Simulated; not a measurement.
# Pt_Si (−1) in a 126-atom cell of Si3N4 (P6_3/m)

How does the lattice of Si3N4 (P6_3/m) respond to Pt_Si at charge −1, and which states lie at the filling edge? The model is a cell of 126 host atoms with 1 Si taken out and 1 Pt put in.

Calculated with an electronic-structure code; plane-wave PAW DFT, PBEsol; relaxation and single points of a defect supercell at fixed charge in a uniform background.

### 1. Set-up

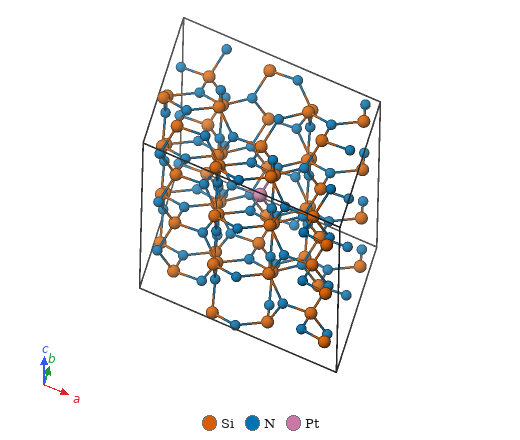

The cell as given, slightly off an axis (silicon orange, nitrogen blue, platinum pink). Some periodic images of atoms are drawn too.

The cell holds 126 atoms: 53 Si, 72 N and 1 Pt. Its edges and angles: a = 13.206 Å, b = 13.206 Å, c = 8.731 Å, α = 90.0°, β = 90.0°, γ = 120.0°. It derives from Si3N4 (space group P6_3/m). Nearest the centre at fractional (0.353, 0.473, 0.583): Pt44 at 0.00 Å, N62 at 1.73 Å, N113 at 1.74 Å, N71 at 1.74 Å, N67 at 1.74 Å, Si86 at 2.91 Å, Si2 at 2.91 Å, Si56 at 3.00 Å. The cell carries charge −1.

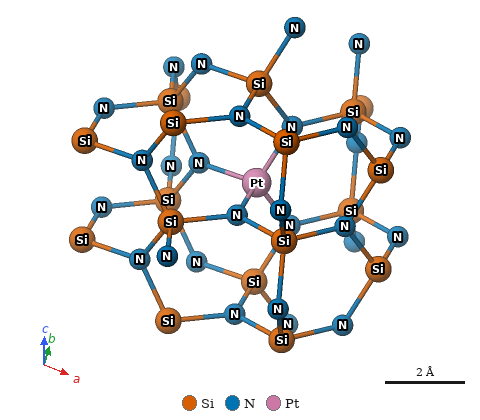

The atoms within 5 Å of the centre.

The host's dielectric constants go in as inputs: (4.29, 4.29, 4.37) for the electrons alone, (8.29, 8.29, 8.25) with the ions, from a response run on this crystal (DFPT, PBEsol) at that run's own cell.

The cell's shortest repeat is 8.7 Å.

The run is spin-polarised, with the moment locked to 1 μB.

### 2. Relaxation, PBEsol

Random displacements of about 0.05 Å break the site symmetry at the start, so that the relaxation can reach a distorted minimum if there is one. Forces are taken at one point at (¼, ¼, ¼). The cell holds 1 electron more than the neutral one, with a uniform background that keeps it neutral on the whole. The electron count is odd, so at least one spin is unpaired; this run locks the moment at 1 μB.

Contents of qm1_M1.relax/input.yaml:

```yaml
crystal:
  lattice:
    - [11.43668588, 6.60297367, 0.0]
    - [-11.43668588, 6.60297367, 0.0]
    - [0.0, 0.0, 2.91025578]
  atoms:
    - { symbol: Si, position: [0.01950046, 0.80655545, 0.75] }
    - { symbol: Si, position: [0.3528338, 0.47322211, 0.75] }
    - { symbol: Si, position: [0.68616713, 0.13988878, 0.75] }
    - { symbol: Si, position: [0.21294502, 0.01950046, 0.25] }
    - { symbol: Si, position: [0.54627835, 0.68616713, 0.25] }
    - { symbol: Si, position: [0.87961168, 0.3528338, 0.25] }
    - { symbol: Si, position: [0.13988878, 0.45372165, 0.25] }
    - { symbol: Si, position: [0.47322211, 0.12038832, 0.25] }
    - { symbol: Si, position: [0.80655545, 0.78705498, 0.25] }
    - { symbol: Si, position: [0.19344455, 0.21294502, 0.75] }
    - { symbol: Si, position: [0.52677789, 0.87961168, 0.75] }
    - { symbol: Si, position: [0.86011122, 0.54627835, 0.75] }
    - { symbol: Si, position: [0.12038832, 0.6471662, 0.75] }
    - { symbol: Si, position: [0.45372165, 0.31383287, 0.75] }
    - { symbol: Si, position: [0.78705498, 0.98049954, 0.75] }
    - { symbol: Si, position: [0.31383287, 0.86011122, 0.25] }
    - { symbol: Si, position: [0.6471662, 0.52677789, 0.25] }
    - { symbol: Si, position: [0.98049954, 0.19344455, 0.25] }
    - { symbol: "N", position: [0.0, 0.66666667, 0.75] }
    - { symbol: "N", position: [0.33333333, 0.33333333, 0.75] }
    - { symbol: "N", position: [0.66666667, 0.0, 0.75] }
    - { symbol: "N", position: [0.0, 0.33333333, 0.25] }
    - { symbol: "N", position: [0.33333333, 0.0, 0.25] }
    - { symbol: "N", position: [0.66666667, 0.66666667, 0.25] }
    - { symbol: "N", position: [0.21345843, 0.45653274, 0.75] }
    - { symbol: "N", position: [0.54679176, 0.12319941, 0.75] }
    - { symbol: "N", position: [0.8801251, 0.78986608, 0.75] }
    - { symbol: "N", position: [0.09025902, 0.8801251, 0.25] }
    - { symbol: "N", position: [0.42359235, 0.54679176, 0.25] }
    - { symbol: "N", position: [0.75692569, 0.21345843, 0.25] }
    - { symbol: "N", position: [0.12319941, 0.57640765, 0.25] }
    - { symbol: "N", position: [0.45653274, 0.24307431, 0.25] }
    - { symbol: "N", position: [0.78986608, 0.90974098, 0.25] }
    - { symbol: "N", position: [0.21013392, 0.09025902, 0.75] }
    - { symbol: "N", position: [0.54346726, 0.75692569, 0.75] }
    - { symbol: "N", position: [0.87680059, 0.42359235, 0.75] }
    - { symbol: "N", position: [0.1198749, 0.21013392, 0.25] }
    - { symbol: "N", position: [0.45320824, 0.87680059, 0.25] }
    - { symbol: "N", position: [0.78654157, 0.54346726, 0.25] }
    - { symbol: "N", position: [0.24307431, 0.78654157, 0.75] }
    - { symbol: "N", position: [0.57640765, 0.45320824, 0.75] }
    - { symbol: "N", position: [0.90974098, 0.1198749, 0.75] }
  supercell: [1, 1, 3]
  defects: [{ substitution: { at: 43, symbol: Pt } }]
total_charge: -1
basis:
  ecutwfc: 420
  xc_grid: 2
hamiltonian:
  xc: pbesol
  pseudopotentials: { kind: paw, paw: { folder: soft_1 }, xc_functional: pbe }
kpoints:
  mp_grid: { grid: [1, 1, 1], shift: [0.25, 0.25, 0.25] }
magnetization:
  spin_polarized: true
  initial_magnetization: 1
  spin_locking: { lock_magnetization: hard }
scf:
  occupations: { method: fixed }
  max_iter: 80
output:
  forces: true
  charged_corrections: { epsilon: [4.29, 4.29, 4.37], static_epsilon: [8.29, 8.29, 8.25] }
relax:
  f_tol: 0.02
  max_steps: 80
  random_displacement: { amplitude: 0.05, seed: 7479 }
checkpoint:
  write: "../qm1_M1.relax.run"
  compress: false
  write_wavefunctions: true
  write_every: 100000
```

On the command line:

```sh
$ dft run input.yaml --threads 4 --pin off --max-ram 15073MiB --backend cpu --events-out ev --progress --plain --runs-dir out
```

Numbers of over 12 decimals in the logs are rounded to 6 here.

Log:

```text
[... repeated set-up lines and file paths are left out, and long positions are rounded to six places ...]
Engine: dft, aarch64-unknown-linux-gnu
Pseudopotentials: kind: paw
Pseudopotential: Si, paw, valence charge 4, recommended cutoff 420 eV (normal), soft_1/Si.paw
Pseudopotential: N, paw, valence charge 5, recommended cutoff 420 eV (normal), soft_1/N.paw
Pseudopotential: Pt, paw, valence charge 18, recommended cutoff 420 eV (normal), soft_1/Pt.paw
Functional definition: PBEsol
  exchange = pbesol_x
  correlation = pbesol_c
Crystal: 126 atoms, lattice volume = 1318.628 Å³
Basis set: ecut = 420 eV, 25805 PW (Γ), exchange–correlation on 180×180×120 points (8 copies of the dense FFT grid, shifted against one another)
Bands: 422, of which v1, the nominal top of the filled ones, is band 296 counted from 1 (295 counted from 0)
Symmetry: 1 space group operations
k-points: 1
Non-local potential: Si, projectors of the file, l = 0: 2, l = 1: 2, l = 2: 1
Non-local potential: N, projectors of the file, l = 0: 2, l = 1: 2, l = 2: 1
Non-local potential: Pt, projectors of the file, l = 0: 3, l = 1: 2, l = 2: 2, l = 3: 1
PAW form: soft (Blöchl's): semilocal exchange-correlation on the pseudo side does not see the compensation charge
PAW frozen core: Si, regenerated for the run's functional, and the local potential with it (the file was generated under x = pbe(κ = 0.804, μ = 0.219515), c = pbe(β = 0.066725))
PAW frozen core: N, regenerated for the run's functional, and the local potential with it (the file was generated under x = pbe(κ = 0.804, μ = 0.219515), c = pbe(β = 0.066725))
PAW frozen core: Pt, regenerated for the run's functional, and the local potential with it (the file was generated under x = pbe(κ = 0.804, μ = 0.219515), c = pbe(β = 0.066725))
PAW one-centre angular grid: Si, 110 points (default); XC on 64 Gauss nodes
PAW one-centre angular grid: N, 110 points (default); XC on 64 Gauss nodes
PAW one-centre angular grid: Pt, 590 points (default); XC on 64 Gauss nodes
Initial density: superposition of atomic densities (chi_scale 0.1, normalization cell, long waves kept (reshape's long-wave potential 0.18 eV rms))
Starting moments: Σ|m| = 1 μB on 126 of 126 sites
Initial wavefunctions: pseudopotential atomic-orbital guess
Functional: x = pbesol(κ = 0.804, μ = 0.123457), c = pbesol(β = 0.046)
SCF iter   1: F=—  HF=-72795.787830 eV  |F-HF|=—  |Δ(HF+E_count)|=         —  Δρ=7.47e-2 (↑7.36e-2 ↓7.47e-2)  dr2=3.13e2  dr2_m=6.16e-2  M=1.000 μB ∫|m|=1.005 μB  β_m=0.30  ethr=3.10e-3  ⟨swp⟩=6.0  Hψ=3358  notcnv=0  defer=240
preconditioner: auto → Resta (q_TF=auto, 2.387 Å⁻¹)  ε∞=3.6  [insulator: Δε(μ)=0.208 eV  Ē_g=15.215 eV  n_scr=294 (ndim 8)  ℏωp=24.7 eV  f_vac=0.011  ε∞_Penn≈3.6]
spin=Collinear: Resta preconditioning applied to the charge; magnetization (m = ρ↑ − ρ↓) channel mixes plain (no charge-response kernel on spin).
SCF iter   2: F=—  HF=-72721.607326 eV  |F-HF|=—  |Δ(HF+E_count)|=    7.42e1  Δρ=3.83e-2 (↑3.79e-2 ↓3.83e-2)  dr2=7.71e1  dr2_m=1.05e-1  M=1.000 μB ∫|m|=1.017 μB  β_m=0.43  ethr=3.10e-3  ⟨swp⟩=4.0  Hψ=1474  notcnv=0  defer=247
SCF iter   3: F=—  HF=-72700.563249 eV  |F-HF|=—  |Δ(HF+E_count)|=    2.10e1  Δρ=1.47e-2 (↑1.46e-2 ↓1.47e-2)  dr2=6.06e0  dr2_m=7.67e-3  M=1.000 μB ∫|m|=1.026 μB  β_m=0.57  ethr=3.10e-3  ⟨swp⟩=3.0  Hψ=1439  notcnv=0  defer=248
SCF iter   4: F=—  HF=-72699.682560 eV  |F-HF|=—  |Δ(HF+E_count)|=   8.81e-1  Δρ=5.78e-3 (↑5.78e-3 ↓5.63e-3)  dr2=1.47e0  dr2_m=4.80e-3  M=1.000 μB ∫|m|=1.041 μB  β_m=0.63  ethr=1.02e-3  ⟨swp⟩=3.0  Hψ=874  notcnv=0  defer=249
SCF iter   5: F=—  HF=-72699.534747 eV  |F-HF|=—  |Δ(HF+E_count)|=   1.48e-1  Δρ=1.07e-3 (↑1.07e-3 ↓1.03e-3)  dr2=9.21e-2  dr2_m=5.59e-4  M=1.000 μB ∫|m|=1.059 μB  β_m=0.77  ethr=2.49e-4  ⟨swp⟩=3.0  Hψ=1456  notcnv=0  defer=249
SCF iter   6: F=—  HF=-72699.550712 eV  |F-HF|=—  |Δ(HF+E_count)|=   1.60e-2  Δρ=7.67e-4 (↑5.43e-4 ↓7.67e-4)  dr2=2.39e-2  dr2_m=6.31e-4  M=1.000 μB ∫|m|=1.071 μB  β_m=0.76  ethr=1.56e-5  ⟨swp⟩=4.0  Hψ=1067  notcnv=0  defer=249
SCF iter   7: F=—  HF=-72699.557791 eV  |F-HF|=—  |Δ(HF+E_count)|=   7.08e-3  Δρ=3.51e-4 (↑3.05e-4 ↓3.51e-4)  dr2=7.64e-3  dr2_m=1.07e-4  M=1.000 μB ∫|m|=1.077 μB  β_m=0.71  ethr=4.04e-6  ⟨swp⟩=3.0  Hψ=1153  notcnv=0  defer=249
SCF iter   8: F=—  HF=-72699.557956 eV  |F-HF|=—  |Δ(HF+E_count)|=   1.66e-4  Δρ=1.46e-4 (↑1.21e-4 ↓1.46e-4)  dr2=1.22e-3  dr2_m=4.92e-5  M=1.000 μB ∫|m|=1.082 μB  β_m=0.75  ethr=1.29e-6  ⟨swp⟩=2.0  Hψ=1288  notcnv=0  defer=249
SCF iter   9: F=—  HF=-72699.558446 eV  |F-HF|=—  |Δ(HF+E_count)|=   4.90e-4  Δρ=5.68e-5 (↑5.68e-5 ↓5.32e-5)  dr2=1.57e-4  dr2_m=9.13e-6  M=1.000 μB ∫|m|=1.084 μB  β_m=0.79  ethr=2.07e-7  ⟨swp⟩=3.0  Hψ=1089  notcnv=0  defer=249
SCF iter  10: F=—  HF=-72699.558644 eV  |F-HF|=—  |Δ(HF+E_count)|=   1.98e-4  Δρ=4.04e-5 (↑2.22e-5 ↓4.04e-5)  dr2=2.74e-5  dr2_m=6.51e-6  M=1.000 μB ∫|m|=1.088 μB  β_m=0.85  ethr=2.66e-8  ⟨swp⟩=3.0  Hψ=1194  notcnv=0  defer=249
SCF iter  11: F=—  HF=-72699.558668 eV  |F-HF|=—  |Δ(HF+E_count)|=   2.38e-5  Δρ=2.22e-5 (↑1.76e-5 ↓2.22e-5)  dr2=1.26e-5  dr2_m=1.95e-6  M=1.000 μB ∫|m|=1.089 μB  β_m=0.77  ethr=1.69e-9  ⟨swp⟩=5.0  Hψ=2518  notcnv=0
SCF iter  12: F=—  HF=-72699.558669 eV  |F-HF|=—  |Δ(HF+E_count)|=   9.07e-7  Δρ=1.26e-5 (↑7.67e-6 ↓1.26e-5)  dr2=1.27e-6  dr2_m=9.88e-7  M=1.000 μB ∫|m|=1.091 μB  β_m=0.89  ethr=1.69e-9  ⟨swp⟩=4.0  Hψ=2223  notcnv=0
SCF iter  13: F=—  HF=-72699.558670 eV  |F-HF|=—  |Δ(HF+E_count)|=   1.64e-6  Δρ=8.49e-6 (↑4.74e-6 ↓8.49e-6)  dr2=1.06e-6  dr2_m=3.32e-7  M=1.000 μB ∫|m|=1.092 μB  β_m=0.87  ethr=2.14e-10  ⟨swp⟩=4.0  Hψ=2039  notcnv=0
SCF iter  14: F=-72699.558671 eV  HF=-72699.558671 eV  |F-HF|=5.14e-8  |Δ(HF+E_count)|=   3.87e-7  Δρ=2.56e-6 (↑2.24e-6 ↓2.56e-6)  dr2=1.35e-7  dr2_m=3.49e-8  M=1.000 μB ∫|m|=1.093 μB  ethr=1.80e-10  ⟨swp⟩=4.0  Hψ=2037  notcnv=0
SCF 1 converged in 14 iterations: F = -72699.558671 eV  dr2 = 1.35e-7
  greatest PAW one-centre occupation: 1.000 electrons in one spin orbital (limit 2), on the Pt atom at site 43 (counted from 0), in its partial waves of l = 0
relax step   1: F+E_penalty+E_count = -72699.55867075 eV  Δ(F+E_penalty+E_count) = +0.000e0 eV  max|allowed force component| = 1.259e1 eV/Å  Δτ_max = 0.0000 Å  (14 SCF iters, dr2 threshold 1.00e-5 eV, accepted)
[... the SCF cycles and remarks between the steps are left out from here to the last step ...]
relax step   2: F+E_penalty+E_count = -72707.23110075 eV  Δ(F+E_penalty+E_count) = -7.672e0 eV  max|allowed force component| = 3.940e0 eV/Å  Δτ_max = 0.1639 Å  (10 SCF iters, dr2 threshold 1.00e-4 eV, accepted)
[...]
relax step  11: F+E_penalty+E_count = -72710.04599813 eV  Δ(F+E_penalty+E_count) = +3.572e-2 eV  max|allowed force component| = 8.614e-1 eV/Å  Δτ_max = 0.1948 Å  (7 SCF iters, dr2 threshold 1.00e-4 eV, rejected (line search))
relax step  12: F+E_penalty+E_count = -72710.17656487 eV  Δ(F+E_penalty+E_count) = -9.485e-2 eV  max|allowed force component| = 3.279e-1 eV/Å  Δτ_max = 0.0948 Å  (10 SCF iters, accepted)
relax step  13: F+E_penalty+E_count = -72710.22812823 eV  Δ(F+E_penalty+E_count) = -5.156e-2 eV  max|allowed force component| = 2.178e-1 eV/Å  Δτ_max = 0.1000 Å  (6 SCF iters, dr2 threshold 4.68e-5 eV, accepted)
relax step  14: F+E_penalty+E_count = -72710.23919812 eV  Δ(F+E_penalty+E_count) = -1.107e-2 eV  max|allowed force component| = 9.078e-2 eV/Å  Δτ_max = 0.0329 Å  (6 SCF iters, dr2 threshold 2.07e-5 eV, accepted)
relax step  15: F+E_penalty+E_count = -72710.23408969 eV  Δ(F+E_penalty+E_count) = +5.108e-3 eV  max|allowed force component| = 2.408e-1 eV/Å  Δτ_max = 0.0403 Å  (8 SCF iters, dr2 threshold 1.43e-6 eV, rejected (line search))
relax step  16: F+E_penalty+E_count = -72710.24198561 eV  Δ(F+E_penalty+E_count) = -2.787e-3 eV  max|allowed force component| = 2.017e-2 eV/Å  Δτ_max = 0.0174 Å  (8 SCF iters, accepted)
SCF iter   1: F=—  HF=-72710.242682 eV  |F-HF|=—  |Δ(HF+E_count)|=         —  Δρ=1.01e-4 (↑8.89e-5 ↓1.01e-4)  dr2=3.02e-4  dr2_m=9.68e-6  M=1.000 μB ∫|m|=1.063 μB  β_m=0.30  ethr=5.79e-7  ⟨swp⟩=4.5  Hψ=1610  notcnv=0  defer=249
SCF iter   2: F=—  HF=-72710.242619 eV  |F-HF|=—  |Δ(HF+E_count)|=   6.26e-5  Δρ=7.09e-5 (↑6.31e-5 ↓7.09e-5)  dr2=1.40e-4  dr2_m=4.91e-6  M=1.000 μB ∫|m|=1.063 μB  β_m=0.61  ethr=5.11e-8  ⟨swp⟩=2.0  Hψ=863  notcnv=0  defer=244
SCF iter   3: F=—  HF=-72710.242557 eV  |F-HF|=—  |Δ(HF+E_count)|=   6.28e-5  Δρ=1.45e-5 (↑1.22e-5 ↓1.45e-5)  dr2=8.13e-6  dr2_m=1.61e-7  M=1.000 μB ∫|m|=1.063 μB  β_m=0.58  ethr=2.38e-8  ⟨swp⟩=2.0  Hψ=1114  notcnv=0  defer=244
SCF iter   4: F=—  HF=-72710.242111 eV  |F-HF|=—  |Δ(HF+E_count)|=   4.46e-4  Δρ=4.39e-6 (↑4.39e-6 ↓4.37e-6)  dr2=9.47e-7  dr2_m=9.34e-9  M=1.000 μB ∫|m|=1.063 μB  β_m=0.67  ethr=1.38e-9  ⟨swp⟩=2.0  Hψ=1100  notcnv=0  defer=244
SCF iter   5: F=—  HF=-72710.242111 eV  |F-HF|=—  |Δ(HF+E_count)|=   4.96e-8  Δρ=1.69e-6 (↑1.49e-6 ↓1.69e-6)  dr2=1.57e-7  dr2_m=2.53e-9  M=1.000 μB ∫|m|=1.063 μB  β_m=0.70  ethr=1.60e-10  ⟨swp⟩=2.0  Hψ=1185  notcnv=0  defer=244
SCF iter   6: F=-72710.242111 eV  HF=-72710.242111 eV  |F-HF|=3.07e-9  |Δ(HF+E_count)|=   2.74e-9  Δρ=5.50e-7 (↑5.43e-7 ↓5.50e-7)  dr2=1.72e-8  dr2_m=1.62e-10  M=1.000 μB ∫|m|=1.063 μB  ethr=1.69e-11  ⟨swp⟩=4.0  Hψ=2040  notcnv=0
SCF 17 converged in 6 iterations: F = -72710.242111 eV  dr2 = 1.72e-8
relax step  17: F+E_penalty+E_count = -72710.24211093 eV  Δ(F+E_penalty+E_count) = -1.253e-4 eV  max|allowed force component| = 1.244e-2 eV/Å  Δτ_max = 0.0023 Å  (6 SCF iters, accepted)
NSCF: frozen V_eff on 1 k-points
the band table was solved once a step of the walk had ended and its energy, with any forces and stress, was formed, with the checks that follow a solve (4399 applications of the Hamiltonian). They found nothing against the state; [...]
SCF converged after 6 iterations
Stability checked in part: among states of this total moment the steps that led to this state did not find it unstable. No probe was made; neither looks for a lower state of another moment (fixed_total_moment; see scf.lower_state_search)
Magnetization: 1.0000 μB (296.0000 up, 295.0000 down)
Absolute magnetization: 1.0635 μB (∫|ρ↑−ρ↓|, with the PAW one-centre terms)
Spin contamination: 0.0012 ħ² per cell (⟨S²⟩ above its minimum at these occupations)
Per-site moments (μB) at R_I (Å): [(3.178673975861157e-5, 0.712643), (0.00197262, 0.690206), (0.000105877, 0.711298), [... 123 left out ...]
Free energy (F): -72710.242111 eV
Harris-Foulkes:  -72710.242111 eV  (|F-HF|=3.07e-9)
Internal energy: -72710.242111 eV  (E = F + TS)
E sigma→0 (E₀):  -72710.242111 eV
Fermi energy:    9.596549 (↑ 9.596549, ↓ 9.400126) eV
--- Per-component energies (eV) ---
  E_band       = 188.493318
  E_kinetic    = 12522.568053
  E_local      = -21579.667947  (includes V_loc(G=0)·N_el)
  E_nonlocal   = 3864.847528
  E_hartree    = 7832.464152
  E_xc         = -7558.758531
  E_vxc        = -8367.088836  (∫ρ·V_xc dr)
  E_paw        = -44644.142663  (= ΣΔE_a)
  E_vpaw       = -1917.163668  (= ΣTr[D̂ρ^β])
  E_aug_tail   = 0.065719  (compensation charges beyond the density's cutoff)
  E_ewald      = -23151.601286
  E_core_change = 3.982863  (= ΣΔE_core)
  E_smearing   = -0.000000  (= −TS)
  E_closure    = -0.000000  (closes the sum)
  E_deformation_potential = -16.418491  (in the stress; not in F)
  Σ components = -72710.242111   (vs F -72710.242111, Δ=0.00e0)
--- Forces (eV/Å), atoms counted from 1 ---
  atom   1  Si     0.00217149    -0.00241234    -0.00037876
  atom   2  Si    -0.00113715    -0.00741639    -0.00132826
  [... 41 atoms left out ...]
  atom  44  Pt    -0.00134247     0.00819727     0.00256357
  [... 2 atoms left out ...]
  atom  47  Si     0.00046650     0.00176599     0.00572609
  [... 4 atoms left out ...]
  atom  52  Si    -0.00173358    -0.00430631     0.00378351
  [... 3 atoms left out ...]
  atom  56  Si    -0.00385674     0.00322630     0.00071043
  [... 5 atoms left out ...]
  atom  62  N      0.00478078     0.00472150     0.00116665
  [... 4 atoms left out ...]
  atom  67  N      0.00231812     0.00151317     0.00218605
  [... 3 atoms left out ...]
  atom  71  N      0.00101616    -0.00067752     0.00731237
  [... 14 atoms left out ...]
  atom  86  Si    -0.00389592    -0.00367135    -0.00068927
  [... 26 atoms left out ...]
  atom 113  N     -0.00157810    -0.00615670    -0.00590759
  [... 13 atoms left out ...]
  max |Σ_I F_I| component: 3.95e-5 eV/Å
--- Charged-cell corrections in eV (Makov–Payne, q = -1.000 e, ε = [8.290, 8.290, 8.250]) ---
  F (periodic)     = -72710.242111  (uncorrected; the corrections below are reported, never added to it)
  E_corr1          = +0.218289  (monopole, q²α_M/2ε̄L, of the cell on which ε is isotropic)
  F Makov-Payne    = -72710.023821  (F + E_corr1; no measured alignment; for a localised charge, not one spread in a band: unchecked)
  no potential alignment in this run, which stands beside a crystal: run the host's input off dft write-host-input, and read the two finished runs by dft place-levels (neither reads a slab, a wire or a sheet, whose cell leaves a vacuum)
--- Band table (eV) ---
  k-point 0 ↑: bands = ["-89.5928", "-43.8899", "-43.8209", "-43.5762", [... 414 left out ...] "17.2667", "17.3117", "17.3454", "17.3596"]
  k-point 0 ↓: bands = ["-89.3415", "-43.6731", "-43.5832", "-43.1250", [... 414 left out ...] "17.2704", "17.3158", "17.3498", "17.3680"]
--- Relaxed structure (17 steps of the walk, 14 accepted, 0 SCFs on fresh bases) ---
  F+E_penalty+E_count = -72710.24211093 eV   max|allowed force component| = 1.244e-2 eV/Å
  atoms:
    - { symbol: Si, position: [0.018681, 0.804202, 0.249714] }
    - { symbol: Si, position: [0.354258, 0.476320, 0.251563] }
    [... 41 atoms left out ...]
    - { symbol: Pt, position: [0.372651, 0.461406, 0.605318] }
    [... 2 atoms left out ...]
    - { symbol: Si, position: [0.548798, 0.691454, 0.416651] }
    [... 4 atoms left out ...]
    - { symbol: Si, position: [0.182691, 0.198863, 0.577320] }
    [... 3 atoms left out ...]
    - { symbol: Si, position: [0.450706, 0.303711, 0.577219] }
    [... 5 atoms left out ...]
    - { symbol: N, position: [0.322353, 0.299027, 0.549382] }
    [... 4 atoms left out ...]
    - { symbol: N, position: [0.210324, 0.446297, 0.589659] }
    [... 3 atoms left out ...]
    - { symbol: N, position: [0.430698, 0.558659, 0.400724] }
    [... 14 atoms left out ...]
    - { symbol: Si, position: [0.352609, 0.482032, 0.917165] }
    [... 26 atoms left out ...]
    - { symbol: N, position: [0.420653, 0.579492, 0.774227] }
    [... 13 atoms left out ...]
```

Elapsed: 24 min, on 4 threads of Arm Neoverse V1, shared host; peak memory 5.7 GiB.

(Part 1 of 2 ends here.)

[Logs are printed without paths, hosts, clocks, repeated set-up lines and the standing remarks that a program may print on its own settings, such as how far it seeks lower states.]

[Hosts, paths, dates, database ids (printed as entryN), source tags and the programs' standing remarks are cut or masked in the printed files.]

[A defect's name tells the site on which it was built; relaxed atoms can leave that site.]

[For some hosts the program warned that the k-mesh of the response run may be too coarse for force constants and the static dielectric constant; such warnings are not shown here.]
